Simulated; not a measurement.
**Single-point calculation of Al₃FeCo₂**

Al₃FeCo₂ (6 atoms in the cell), computed with DFT, LDA, plane waves, PAW, no spin polarisation.

The structure was made by a generator, so it may or may not be a known phase.

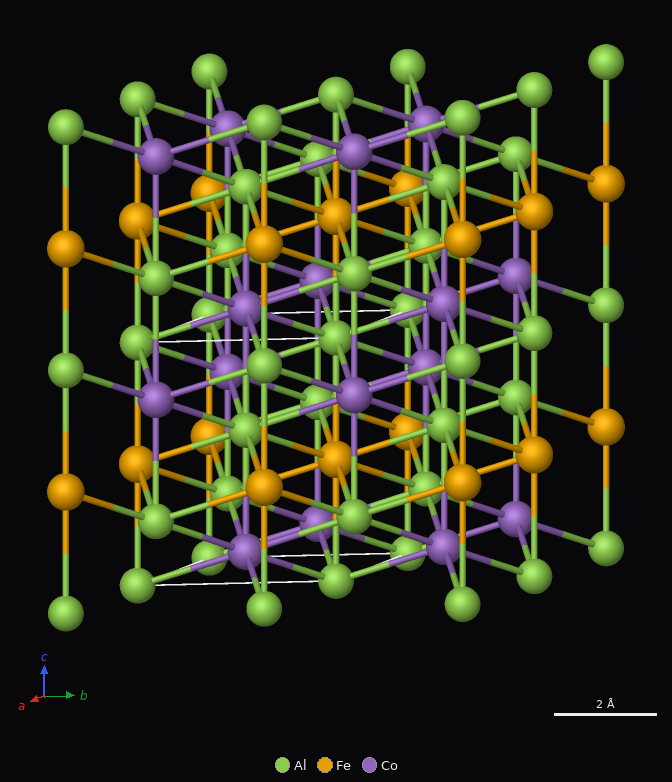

Fig. 1: The structure as given in the input (ball-and-stick view of the cell of the calculation, repeated 2 × 2 × 2, seen slightly off an axis). Near neighbours in the crystal (not all of them lie inside the picture): Al has 6 Co at 2.42 Å and 2 Fe at 2.42 Å; Al has 5 Co at 2.42 to 2.43 Å and 3 Fe at 2.42 Å; Fe has 8 Al at 2.42 Å; Co has 8 Al at 2.42 to 2.43 Å.

Summary:

| quantity | value |
| --- | --- |
| outcome | converged |
| space group (tolerance 0.01 Å) | P-3m1 (164) |
| electrons treated | 59 |
| free energy | −16087.7750 eV |
| Fermi energy | 14.842 eV |
| gap on the k-point mesh | none (metallic) |
| pressure | 0.04 GPa |
| largest force (length of the vector) | 0.008 eV/Å |
| hardware | 1 thread of Intel Xeon (Granite Rapids), 32 GiB of memory available, shared host |
| wall time | 8.3 s |
| peak memory | 0.56 GiB |

Settings chosen away from the usual ones: hamiltonian.xc set to lda (from pbe); basis.ecutwfc removed. The run has no spin polarisation, so a magnetic state may lie lower.

Input file:
```yaml
crystal:
  lattice:
    - [3.9566349687, 0.0, 0.0]
    - [-1.9783174843, 3.4265463964, 0.0]
    - [0.0, 0.0, 4.8430877414]
  atoms:
    - { symbol: Al, position: [0.0, 0.0, 0.0] }
    - { symbol: Al, position: [0.6666666667, 0.3333333333, 0.3343646651] }
    - { symbol: Al, position: [0.3333333333, 0.6666666667, 0.6656353349] }
    - { symbol: Fe, position: [0.0, 0.0, 0.5] }
    - { symbol: Co, position: [0.3333333333, 0.6666666667, 0.1653118181] }
    - { symbol: Co, position: [0.6666666667, 0.3333333333, 0.8346881819] }
kpoints:
  mp_grid: { grid: [12, 12, 8] }
hamiltonian:
  xc: lda
scf:
  occupations: { method: gaussian, width: 0.1 }
output:
  forces: true
  eigenvalues: true
  stress: true
```

Launch command:
```bash
dft run input.yaml --threads 1 --pin off --max-ram 2560MiB --backend cpu --events-out ev --progress --plain --runs-dir out
```

Log:
```
Engine: dft, x86_64-unknown-linux-gnu
Pseudopotentials: kind: paw
Pseudopotential: Al, paw, valence charge 3, recommended cutoff 420 eV (normal), Al.paw
Pseudopotential: Fe, paw, valence charge 16, recommended cutoff 420 eV (normal), Fe.paw
Pseudopotential: Co, paw, valence charge 17, recommended cutoff 420 eV (normal), Co.paw
Functional definition: SPW92
  exchange = slater_x
  correlation = pw_c
Crystal: 6 atoms, lattice volume = 65.661 Å³
Basis set: ecut = 420 eV, 1289 PW (Γ)
Bands: 36, of which v1, the nominal top of the filled ones, is band 30 counted from 1 (29 counted from 0)
Symmetry: 12 space group operations
Space group: P-3m1 (ITA 164), of the structure as read, at distance tolerance 4.0e-5 Å
k-points: 131 of 1152
Non-local potential: Al, projectors of the file, l = 0: 2, l = 1: 2, l = 2: 1
Non-local potential: Fe, projectors of the file, l = 0: 3, l = 1: 2, l = 2: 3, l = 3: 1
Non-local potential: Co, projectors of the file, l = 0: 3, l = 1: 2, l = 2: 3, l = 3: 1
PAW form: soft (Blöchl's): semilocal exchange-correlation on the pseudo side does not see the compensation charge
PAW frozen core: Al, regenerated for the run's functional, and the local potential with it (the file was generated under x = pbe(κ = 0.804, μ = 0.2195149727645171), c = pbe(β = 0.06672455060314922))
PAW frozen core: Fe, regenerated for the run's functional, and the local potential with it (the file was generated under x = pbe(κ = 0.804, μ = 0.2195149727645171), c = pbe(β = 0.06672455060314922))
PAW frozen core: Co, regenerated for the run's functional, and the local potential with it (the file was generated under x = pbe(κ = 0.804, μ = 0.2195149727645171), c = pbe(β = 0.06672455060314922))
PAW one-centre angular grid: Al, 110 points (default); XC on 64 Gauss nodes
PAW one-centre angular grid: Fe, 590 points (default); XC on 64 Gauss nodes
PAW one-centre angular grid: Co, 590 points (default); XC on 64 Gauss nodes
Initial density: superposition of atomic densities (neutral atoms: chi_scale 0, normalization atom), corrected by the library's trained network
Initial wavefunctions: pseudopotential atomic-orbital guess
Functional: x = slater, c = lda
SCF iter   1: F=—  HF=-16087.785445 eV  |F-HF|=—  |Δ(HF+E_count)|=         —  Δρ=1.49e-2  dr2=6.98e-2  ethr=1.77e-3  ⟨swp⟩=6.6  Hψ=19639  notcnv=0
preconditioner: auto → Kerker (q_TF=auto, 2.680 Å⁻¹)  [metal: Δε(μ)=0.005 eV  Ē_g=5.833 eV  σ=0.100 eV  W_gap=0.03  n_scr=22 (ndim 8)  ℏωp=27.1 eV  f_vac=0.000  D(μ)=2.54/eV (n_scr^D=22)]
SCF iter   2: F=—  HF=-16087.775865 eV  |F-HF|=—  |Δ(HF+E_count)|=   9.58e-3  Δρ=4.43e-3  dr2=5.94e-3  ethr=1.18e-4  ⟨swp⟩=2.9  Hψ=8212  notcnv=0  defer=178
SCF iter   3: F=—  HF=-16087.775185 eV  |F-HF|=—  |Δ(HF+E_count)|=   6.81e-4  Δρ=1.22e-3  dr2=6.43e-4  ethr=1.01e-5  ⟨swp⟩=1.3  Hψ=5607  notcnv=0  defer=178
SCF iter   4: F=—  HF=-16087.775040 eV  |F-HF|=—  |Δ(HF+E_count)|=   1.44e-4  Δρ=2.22e-4  dr2=2.54e-5  ethr=1.09e-6  ⟨swp⟩=1.0  Hψ=4510  notcnv=0  defer=178
SCF iter   5: F=—  HF=-16087.775038 eV  |F-HF|=—  |Δ(HF+E_count)|=   1.88e-6  Δρ=1.01e-4  dr2=4.23e-6  ethr=4.30e-8  ⟨swp⟩=2.5  Hψ=8252  notcnv=0  defer=178
SCF iter   6: F=—  HF=-16087.775038 eV  |F-HF|=—  |Δ(HF+E_count)|=   8.33e-7  Δρ=2.89e-5  dr2=4.24e-7  ethr=7.16e-9  ⟨swp⟩=2.0  Hψ=6345  notcnv=0  defer=178
SCF iter   7: F=—  HF=-16087.775038 eV  |F-HF|=—  |Δ(HF+E_count)|=   1.61e-8  Δρ=1.47e-5  dr2=1.11e-7  ethr=1.69e-10  ⟨swp⟩=8.1  Hψ=17658  notcnv=0
SCF iter   8: F=-16087.775038 eV  HF=-16087.775038 eV  |F-HF|=5.07e-9  |Δ(HF+E_count)|=   1.50e-8  Δρ=4.56e-6  dr2=7.93e-9  ethr=1.69e-10  ⟨swp⟩=4.1  Hψ=14098  notcnv=0
SCF 1 converged in 8 iterations: F = -16087.775038 eV  dr2 = 7.93e-9
  greatest PAW one-centre occupation: 1.002 electrons in one spin orbital (limit 2), on the Fe atom at site 3 (counted from 0), in its partial waves of l = 1
SCF converged after 8 iterations
Free energy (F): -16087.775038 eV
Harris-Foulkes:  -16087.775038 eV  (|F-HF|=5.07e-9)
Internal energy: -16087.762876 eV  (E = F + TS)
E sigma→0 (E₀):  -16087.768957 eV
Entropy (-TS):   -0.012162 eV (-2.027 meV/atom)
Fermi energy:    14.841967 eV
--- Per-component energies (eV) ---
  E_band       = -763.234358
  E_kinetic    = 1360.843267
  E_local      = -9890.277384  (includes V_loc(G=0)·N_el)
  E_nonlocal   = 1176.135057
  E_hartree    = 4276.581908
  E_xc         = -560.780716
  E_vxc        = -662.053111  (∫ρ·V_xc dr)
  E_paw        = -5547.227524  (= ΣΔE_a)
  E_vpaw       = -1301.039698  (= ΣTr[D̂ρ^β])
  E_aug_tail   = 0.000932  (compensation charges beyond the density's cutoff)
  E_ewald      = -6904.443602
  E_core_change = 1.405186  (= ΣΔE_core)
  E_smearing   = -0.012162  (= −TS)
  E_closure    = 0.000000  (closes the sum)
  Σ components = -16087.775038   (vs F -16087.775038, Δ=0.00e0)
--- Forces (eV/Å), atoms counted from 1 ---
  atom   1  Al     0.00000000    -0.00000000     0.00000000
  atom   2  Al     0.00000000    -0.00000000    -0.00811658
  atom   3  Al    -0.00000000     0.00000000     0.00811658
  atom   4  Fe     0.00000000    -0.00000000     0.00000000
  atom   5  Co     0.00000000    -0.00000000     0.00390330
  atom   6  Co    -0.00000000     0.00000000    -0.00390330
  max |Σ_I F_I| component: 2.60e-18 eV/Å
--- Stress (GPa, compression-positive) ---
        0.036597       0.000000       0.000000
       -0.000000       0.036597      -0.000000
        0.000000      -0.000000       0.055002
  P = ⅓ Tr σ = 0.0427 GPa (0.427 kbar)
--- Band table (eV; the first three rows and the last of 131) ---
  k-point 0: bands = ["-78.7994", "-78.7930", "-70.4473", "-42.5387", "-42.5356", "-42.5356", "-42.5158", "-42.5125", "-42.5125", "-36.9691", "-36.9555", "-36.9555", "3.8984", "9.3518", "9.3594", "11.7251", "11.7251", "11.8745", "11.8745", "12.0618", "12.0618", "13.7823", "13.8465", "13.8465", "14.0069", "14.1981", "14.1981", "14.6363", "14.6363", "14.6949", "18.1801", "18.1801", "18.4075", "18.4075", "20.3506", "20.7335"]
  k-point 1: bands = ["-78.7995", "-78.7930", "-70.4473", "-42.5386", "-42.5356", "-42.5356", "-42.5159", "-42.5125", "-42.5125", "-36.9692", "-36.9555", "-36.9555", "4.0018", "8.3669", "10.1604", "11.5171", "11.5171", "12.0308", "12.0308", "12.1284", "12.1284", "13.5501", "13.7174", "13.7174", "14.4073", "14.4073", "14.4506", "14.6225", "14.6225", "14.8279", "18.1233", "18.1233", "18.4663", "18.4663", "20.2470", "20.7341"]
  k-point 2: bands = ["-78.7994", "-78.7930", "-70.4473", "-42.5386", "-42.5356", "-42.5356", "-42.5162", "-42.5125", "-42.5125", "-36.9693", "-36.9555", "-36.9555", "4.3094", "7.3311", "10.7056", "11.2994", "11.2994", "12.0842", "12.0842", "12.3022", "12.3022", "13.5002", "13.6434", "13.6434", "14.4205", "14.4789", "14.4789", "14.8261", "14.8261", "15.8325", "17.9874", "17.9874", "18.6219", "18.6219", "20.0052", "20.5048"]
  k-point 130: bands = ["-78.7962", "-78.7962", "-70.4472", "-42.5414", "-42.5414", "-42.5400", "-42.5106", "-42.5106", "-42.5092", "-36.9693", "-36.9567", "-36.9567", "8.9312", "8.9428", "8.9428", "9.4184", "9.4184", "9.6074", "12.7774", "12.7774", "12.8852", "12.9809", "13.1000", "13.1000", "13.9061", "13.9412", "13.9412", "14.2203", "14.4515", "14.4515", "15.4766", "15.8471", "15.8471", "22.2621", "22.2621", "22.4387"]
```

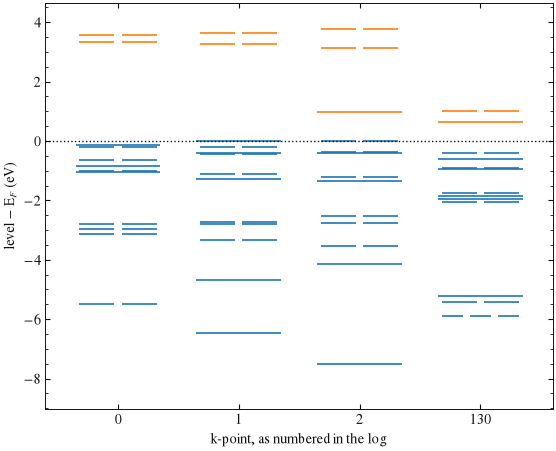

Fig. 2: Kohn–Sham levels near the Fermi level (dotted) at the few k-points that the log prints; levels within 0.02 eV of each other stand side by side. The system is metallic on the full mesh.
